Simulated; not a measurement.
# K₂MgCl₄ seen along its three axes

K₂MgCl₄ (space group I4/mmm, No. 139), with a = 5.012 Å and c = 15.754 Å. The picture shows the structure after relaxing cell and atoms with PBE.

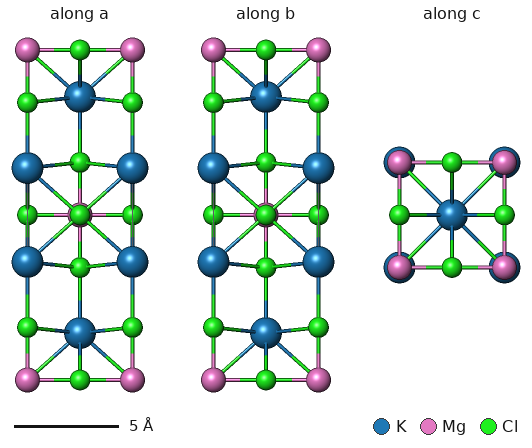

Down c the outline of the cell is a square, 5.01 Å on a side. The other two views show the cell's height c = 15.75 Å.

Atoms that lie behind one another merge in such a view: the 41 balls drawn show at 21 places down a, 21 places down b and 9 places down c.

The structure is taken as given: this run doesn't tell whether it is the form that the compound takes at room conditions.

Run time: 55 s on 1 thread of Intel Xeon Platinum 8488C (Sapphire Rapids), shared host (cell relaxation, PBE, K2MgCl4, 7 atoms, k-mesh 8×8×8, cutoff 420 eV).
